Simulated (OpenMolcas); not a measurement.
# Multiconfigurational calculation, with input and output: Rh⁷⁺

- system: Rh⁷⁺.
- method: state-averaged CASSCF, active space 2 electrons in the shell 4d, basis ANO-R2, X2C scalar Hamiltonian, spin-orbit coupling by RASSI with atomic mean-field integrals (OpenMolcas)

### The input
```
&GATEWAY
Coord
1

Rh 0.0 0.0 0.0
Basis=ANO-R2
Group=XYZ
NoMove
AngMom=0.0 0.0 0.0
AMFI
&SEWARD
&RASSCF
FileOrb=start.orb
Symmetry=1
Spin=3
nActEl=2 0 0
Inactive=9 9
Ras2=5 0
CIRoot=10 10 1
SDav=10
CIMx=300
Iter=120 100
PrWF=0.3
OrbListing=Nothing
MaxOrb=0
Atom
>>> COPY $Project.JobIph JOB001
&RASSCF
FileOrb=start.orb
Symmetry=1
Spin=1
nActEl=2 0 0
Inactive=9 9
Ras2=5 0
CIRoot=15 15 1
SDav=15
CIMx=300
Iter=120 100
PrWF=0.3
OrbListing=Nothing
MaxOrb=0
Atom
>>> COPY $Project.JobIph JOB002
&RASSI
NrOfJobIphs=2 10 15
1 2 3 4 5 6 7 8 9 10
1 2 3 4 5 6 7 8 9 10 11 12 13 14 15
IphNames
JOB001
JOB002
EJob
SpinOrbit
DIPRint=1.0
SOCoupling=1000.0
Subsets=2
MEES
Property=10
'ANGMOM' 1 'ANGMOM' 2 'ANGMOM' 3 'MLTPL  1' 1 'MLTPL  1' 2 'MLTPL  1' 3
'AMFI' 1 'AMFI' 2 'AMFI' 3 'MLTPL  2' 6
SOProperty=3
'ANGMOM' 1 'ANGMOM' 2 'ANGMOM' 3
```

The file start.orb holds starting orbitals from an earlier step. A driver script formed the levels outside the program, from RASSI's spin-orbit matrix and the active-space energies, averaged over the components of each term or state.

Hardware: 1 CPU thread, shared host.

Command:
```bash
OMP_NUM_THREADS=1 MOLCAS_MEM=2252 MOLCAS_PROJECT=a pymolcas a.inp > a.log  # once for each step of the input, in one work folder
```

### Output (extracts)
```
--- SEWARD ---
Basis set label: RH.ANO-R...7S5P4D2F1G.

      Electronic valence basis set:
      ------------------
      Associated Effective Charge  45.000000 au
      Associated Actual Charge     45.000000 au
      Nuclear Model: Finite nucleus - Gaussian distribution
        Gaussian exponent, Xi/bohr**(-2):  2.08466E+08

      Shell  nPrim  nBasis  Cartesian Spherical Contaminant
         s      23       7        X
         p      16       5        X
         d      12       4                 X
         f       6       2                 X
         g       5       1                 X
                  Relativistic X2C integrals
                  Atomic mean-field integrals
--- RASSCF ---
Wave function specifications:
      -----------------------------

      Number of closed shell electrons          36
      Number of electrons in active shells       2
      Max number of holes in RAS1 space          0
      Max nr of electrons in RAS3 space          0
      Number of inactive orbitals               18
      Number of active orbitals                  5
      Number of secondary orbitals              42
      Spin quantum number                      1.0
      State symmetry                             1
Orbital specifications:
      -----------------------

      Symmetry species                           1   2
                                                ag  au
      Frozen orbitals                            0   0
      Inactive orbitals                          9   9
      Active orbitals                            5   0
      RAS1 orbitals                              0   0
      RAS2 orbitals                              5   0
      RAS3 orbitals                              0   0
      Secondary orbitals                        22  20
      Deleted orbitals                           0   0
      Number of basis functions                 36  29
      Number of CSFs                            10
      Number of root(s) required                10
      Iter CI   SX   CI       RASSCF       Energy    max ROT     max BLB   max BLB  Level Ln srch  Step   QN
          iter iter root      energy       change     param      element    value   shift minimum  type update
 Nr of preliminary CI iterations:   1
      Total energies have been shifted. Add                -4000.00 au
        1   1    7    0  -767.98180155    0.00E+00   2.92E-01*   8  11 2  9.73E-01*  0.00   0.00    SX    NO
        2   1    6    0  -768.90442974   -9.23E-01*  3.40E-02    6  25 1 -1.15E-01*  0.00   0.00    SX    NO
        3   1    6    0  -768.92211650   -1.77E-02* -4.27E-03    5  14 2  1.83E-02*  0.00   0.00    SX    NO
        4   1    5    0  -768.92242523   -3.09E-04* -8.04E-04    6  25 1 -3.60E-03*  0.00   0.00    SX    NO
        5   1    5    0  -768.92243753   -1.23E-05* -1.23E-04    6  25 1  8.69E-04*  0.00   0.81    QN   YES
        6   1    4    0  -768.92243829   -7.61E-07*  1.28E-05    9  17 1 -1.71E-05   0.00   1.00    QN   YES
        7   1    3    0  -768.92243829   -7.44E-10   1.54E-06    7  10 2  1.66E-06   0.00   0.89    QN   YES
      Convergence after  7 iterations
        8   1    3    0  -768.92243829   -1.91E-11   1.54E-06    7  10 2  1.76E-07   0.00   0.89    QN   YES
      Natural orbitals and occupation numbers for root  1
      sym 1:   0.732911   0.000000   0.267089   0.267089   0.732911
      Natural orbitals and occupation numbers for root  2
      sym 1:   0.861678  -0.000000   0.861678   0.138322   0.138322
      Natural orbitals and occupation numbers for root  3
      sym 1:   0.059453  -0.000000   0.940547   0.059453   0.940547
::    RASSCF root number  1 Total energy:  -4768.94523445
::    RASSCF root number  2 Total energy:  -4768.94523445
::    RASSCF root number  3 Total energy:  -4768.94523445
::    RASSCF root number  4 Total energy:  -4768.94523445
::    RASSCF root number  5 Total energy:  -4768.94523445
::    RASSCF root number  6 Total energy:  -4768.94523445
::    RASSCF root number  7 Total energy:  -4768.94523445
::    RASSCF root number  8 Total energy:  -4768.86924725
::    RASSCF root number  9 Total energy:  -4768.86924725
::    RASSCF root number 10 Total energy:  -4768.86924725
--- RASSCF ---
Wave function specifications:
      -----------------------------

      Number of closed shell electrons          36
      Number of electrons in active shells       2
      Max number of holes in RAS1 space          0
      Max nr of electrons in RAS3 space          0
      Number of inactive orbitals               18
      Number of active orbitals                  5
      Number of secondary orbitals              42
      Spin quantum number                      0.0
      State symmetry                             1
Orbital specifications:
      -----------------------

      Symmetry species                           1   2
                                                ag  au
      Frozen orbitals                            0   0
      Inactive orbitals                          9   9
      Active orbitals                            5   0
      RAS1 orbitals                              0   0
      RAS2 orbitals                              5   0
      RAS3 orbitals                              0   0
      Secondary orbitals                        22  20
      Deleted orbitals                           0   0
      Number of basis functions                 36  29
      Number of CSFs                            15
      Number of root(s) required                15
      Iter CI   SX   CI       RASSCF       Energy    max ROT     max BLB   max BLB  Level Ln srch  Step   QN
          iter iter root      energy       change     param      element    value   shift minimum  type update
 Nr of preliminary CI iterations:   1
      Total energies have been shifted. Add                -4000.00 au
        1   1    5    0  -768.84397925    0.00E+00  -6.30E-03   14  22 1 -5.20E-03*  0.00   0.00    SX    NO
        2   1    5    0  -768.84416125   -1.82E-04*  6.62E-04    8  13 2 -2.35E-03*  0.00   0.00    SX    NO
        3   1    5    0  -768.84416592   -4.67E-06*  1.67E-04    7  27 1 -4.24E-04*  0.00   0.00    SX    NO
        4   1    4    0  -768.84416618   -2.57E-07*  3.41E-05    8  13 2 -1.27E-04*  0.00   0.00    SX    NO
        5   1    4    0  -768.84416619   -1.76E-08*  7.05E-06    8  13 2  3.25E-05   0.00   0.79    QN   YES
        6   1    2    0  -768.84416620   -1.35E-09  -1.01E-07    9  16 1 -4.04E-07   0.00   1.00    QN   YES
      Convergence after  6 iterations
        7   1    2    0  -768.84416620   -3.64E-12  -1.01E-07    9  16 1 -7.58E-08   0.00   1.00    QN   YES
      Natural orbitals and occupation numbers for root  1
      sym 1:   0.358175   0.488830   0.571429   0.571429   0.010138
      Natural orbitals and occupation numbers for root  2
      sym 1:   0.470787   0.004669   0.381686   0.571429   0.571429
      Natural orbitals and occupation numbers for root  3
      sym 1:   0.571429   0.000322   0.416665   0.440156   0.571429
::    RASSCF root number  1 Total energy:  -4768.87801981
::    RASSCF root number  2 Total energy:  -4768.87801981
::    RASSCF root number  3 Total energy:  -4768.87801981
::    RASSCF root number  4 Total energy:  -4768.87801981
::    RASSCF root number  5 Total energy:  -4768.87801981
::    RASSCF root number  6 Total energy:  -4768.84271071
::    RASSCF root number  7 Total energy:  -4768.84271071
::    RASSCF root number  8 Total energy:  -4768.84271071
::    RASSCF root number  9 Total energy:  -4768.84271071
::    RASSCF root number 10 Total energy:  -4768.84271071
::    RASSCF root number 11 Total energy:  -4768.84271071
::    RASSCF root number 12 Total energy:  -4768.84271071
::    RASSCF root number 13 Total energy:  -4768.84271071
::    RASSCF root number 14 Total energy:  -4768.84271071
::    RASSCF root number 15 Total energy:  -4768.68799753
--- RASSI ---
SPIN-FREE ENERGIES:
  (Shifted by EMIN (a.u.) =      -4768.9452344481)

 SF State       Relative EMIN(au)   Rel lowest level(eV)    D:o, cm**(-1)      L_eff

     1             0.0000000000        0.0000000000              0.0000         3.0
     2             0.0000000000        0.0000000000              0.0000         3.0
     3             0.0000000000        0.0000000000              0.0000         3.0
     4             0.0000000000        0.0000000000              0.0000         3.0
     5             0.0000000000        0.0000000000              0.0000         3.0
     6             0.0000000000        0.0000000000              0.0000         3.0
     7             0.0000000000        0.0000000000              0.0000         3.0
    11             0.0672146390        1.8290035019          14751.9081         2.0
    12             0.0672146390        1.8290035019          14751.9081         2.0
    13             0.0672146390        1.8290035019          14751.9081         2.0
    14             0.0672146390        1.8290035019          14751.9081         2.0
    15             0.0672146390        1.8290035019          14751.9081         2.0
    10             0.0759871985        2.0677170091          16677.2624         1.0
     8             0.0759871985        2.0677170091          16677.2624         1.0
     9             0.0759871985        2.0677170091          16677.2624         1.0
    16             0.1025237420        2.7898131427          22501.3605         4.0
    17             0.1025237420        2.7898131427          22501.3605         4.0
    18             0.1025237420        2.7898131427          22501.3605         4.0
    19             0.1025237420        2.7898131427          22501.3605         4.0
    20             0.1025237420        2.7898131427          22501.3605         4.0
    21             0.1025237420        2.7898131427          22501.3605         4.0
    22             0.1025237420        2.7898131427          22501.3605         4.0
    23             0.1025237420        2.7898131427          22501.3605         4.0
    24             0.1025237420        2.7898131427          22501.3605         4.0
    25             0.2572369162        6.9997730832          56456.9774         0.0
     Dipole printing threshold changed to   1.00000000E+00
Eigenvalues of complex Hamiltonian:
   -----------------------------------
  (Shifted by EMIN (a.u.) =      -4768.9452344481)

 SO State       Relative EMIN(au)   Rel lowest level(eV)    D:o, cm**(-1)     J-value

     1            -0.0200160939        0.0000000000              0.0000         1.5
     2            -0.0200160939        0.0000000000              0.0000         1.5
     3            -0.0200160939        0.0000000000              0.0000         1.4
     4            -0.0200160939        0.0000000000              0.0000         1.7
     5            -0.0200160939        0.0000000000              0.0000         1.7
     6            -0.0044530941        0.4234907978           3415.6836         2.6
     7            -0.0044530941        0.4234907978           3415.6836         1.5
     8            -0.0044530941        0.4234907978           3415.6836         2.1
     9            -0.0044530941        0.4234907978           3415.6836         2.4
    10            -0.0044530941        0.4234907978           3415.6836         2.6
    11            -0.0044530941        0.4234907978           3415.6836         2.6
    12            -0.0044530941        0.4234907978           3415.6836         2.6
    13             0.0124864428        0.8844390799           7133.4823         3.0
    14             0.0124864428        0.8844390799           7133.4823         2.5
    15             0.0124864428        0.8844390799           7133.4823         2.9
    16             0.0124864428        0.8844390799           7133.4823         3.7
    17             0.0124864428        0.8844390799           7133.4823         3.6
    18             0.0124864428        0.8844390799           7133.4823         3.5
    19             0.0124864428        0.8844390799           7133.4823         3.3
    20             0.0124864428        0.8844390799           7133.4823         3.0
    21             0.0124864428        0.8844390799           7133.4823         3.1
    22             0.0610806622        2.2067551549          17798.6807         1.1
    23             0.0610806622        2.2067551548          17798.6807         1.6
    24             0.0610806622        2.2067551549          17798.6807         1.6
    25             0.0610806622        2.2067551549          17798.6807         1.5
    26             0.0610806622        2.2067551549          17798.6807         1.9
    27             0.0646328340        2.3034146727          18578.2922         0.0
    28             0.0715341044        2.4912078069          20092.9460         0.6
    29             0.0715341044        2.4912078069          20092.9460         0.6
    30             0.0715341044        2.4912078069          20092.9460         1.0
    31             0.0887779867        2.9604377495          23877.5407         1.8
    32             0.0887779867        2.9604377495          23877.5407         1.0
    33             0.0887779867        2.9604377495          23877.5407         2.0
    34             0.0887779867        2.9604377495          23877.5407         1.8
    35             0.0887779867        2.9604377495          23877.5407         1.0
    36             0.1033965816        3.3582299815          27085.9515         3.1
    37             0.1033965816        3.3582299815          27085.9515         3.1
    38             0.1033965816        3.3582299815          27085.9515         3.5
    39             0.1033965816        3.3582299815          27085.9515         2.5
    40             0.1033965816        3.3582299815          27085.9515         3.5
    41             0.1033965816        3.3582299815          27085.9515         3.1
Weights of the five most important spin-orbit-free states for each spin-orbit state.

 SO State  Total energy (au)           Spin-free states, spin, and weights
 -------------------------------------------------------------------------------------------------------
    1        -0.020016       6 1.0  0.2068    7 1.0  0.1980    5 1.0  0.1524    4 1.0  0.1313    3 1.0  0.1261
    2        -0.020016       7 1.0  0.1959    6 1.0  0.1799    1 1.0  0.1571    3 1.0  0.1465    4 1.0  0.1228
    3        -0.020016       4 1.0  0.2360    1 1.0  0.1826    5 1.0  0.1496    7 1.0  0.1442    2 1.0  0.0931
    4        -0.020016       2 1.0  0.2567    5 1.0  0.1715    3 1.0  0.1410    1 1.0  0.1249    4 1.0  0.1084
    5        -0.020016       3 1.0  0.1909    5 1.0  0.1691    6 1.0  0.1667    2 1.0  0.1500    1 1.0  0.1489
    6        -0.004453       3 1.0  0.2553    7 1.0  0.1921    1 1.0  0.1448    5 1.0  0.1319    4 1.0  0.1081
    7        -0.004453       7 1.0  0.4622    5 1.0  0.1681    4 1.0  0.1138    6 1.0  0.0885    3 1.0  0.0846
    8        -0.004453       3 1.0  0.2788    4 1.0  0.2143    1 1.0  0.1979    2 1.0  0.1834    5 1.0  0.0532
    9        -0.004453       5 1.0  0.2927    3 1.0  0.1670    2 1.0  0.1438    7 1.0  0.1368    4 1.0  0.1021
   10        -0.004453       6 1.0  0.4851    2 1.0  0.1850    5 1.0  0.1094    4 1.0  0.1070    1 1.0  0.0588
   11        -0.004453       4 1.0  0.3373    2 1.0  0.2481    3 1.0  0.1344    1 1.0  0.1072    5 1.0  0.0809
   12        -0.004453       1 1.0  0.3563    6 1.0  0.1767    5 1.0  0.1638    2 1.0  0.1555    7 1.0  0.0839
```

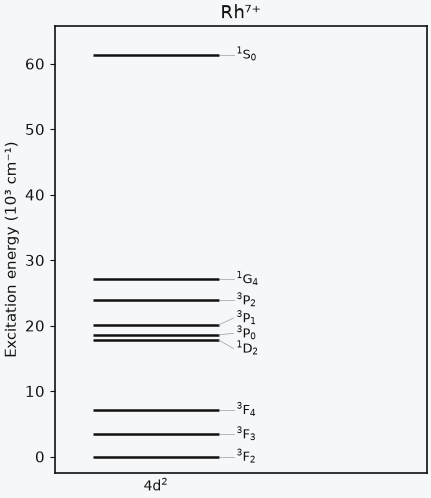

*Level diagram of Rh⁷⁺.*

The lowest level is 4d² ³F₂. The first excited level, 4d² ³F₃, lies at 3,420 cm⁻¹. The ground term spreads over 7,130 cm⁻¹ in the order J = 2, 3, 4, a normal multiplet. All levels drawn have even parity, so no electric dipole line joins them. The leading LS term holds 92 % of a level on average, 97 % of the ground level. The ground level has g = 0.675. Spin-orbit coupling puts the ground level 4,390 cm⁻¹ below the lowest spin-free term.

```
Configuration  Level  E (cm⁻¹)
          4d²    ³F₂         0
          4d²    ³F₃     3,416
          4d²    ³F₄     7,133
          4d²    ¹D₂    17,800
          4d²    ³P₀    18,580
          4d²    ³P₁    20,090
          4d²    ³P₂    23,880
          4d²    ¹G₄    27,090
          4d²    ¹S₀    61,390
```

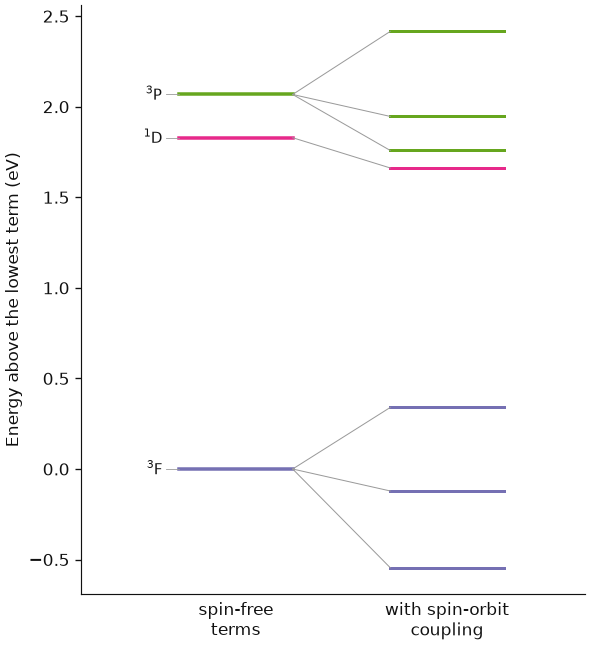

*Terms of Rh VIII (Rh⁷⁺) without and with spin-orbit coupling; the J values are left off.*

³F (at 0) splits over 0.884 eV into J = 2, 3, 4 from the bottom up (normal); ¹D (at 1.83 eV) gives the one level J = 2; ³P (at 2.07 eV) splits over 0.657 eV into J = 0, 1, 2 from the bottom up (normal). The ground level lies 0.545 eV below the lowest term.

### Key numbers

```tsv
quantity	value
outcome	converged
lowest level	4d² ³F₂
first excited level	4d² ³F₃, 3,416 cm⁻¹
energy of the lowest spin-free term	−4768.94523 hartree
energy of the lowest spin-orbit level	−4768.96525 hartree
largest spread among components of a term	0.0 cm⁻¹
wall time	6.9 s
```

### Remarks

Without dynamic correlation the splittings between terms come out too large, often by 20 to 50 %. To bear in mind: only configurations of the active space are included; some levels are strong mixtures of terms (leading term under 70 %).
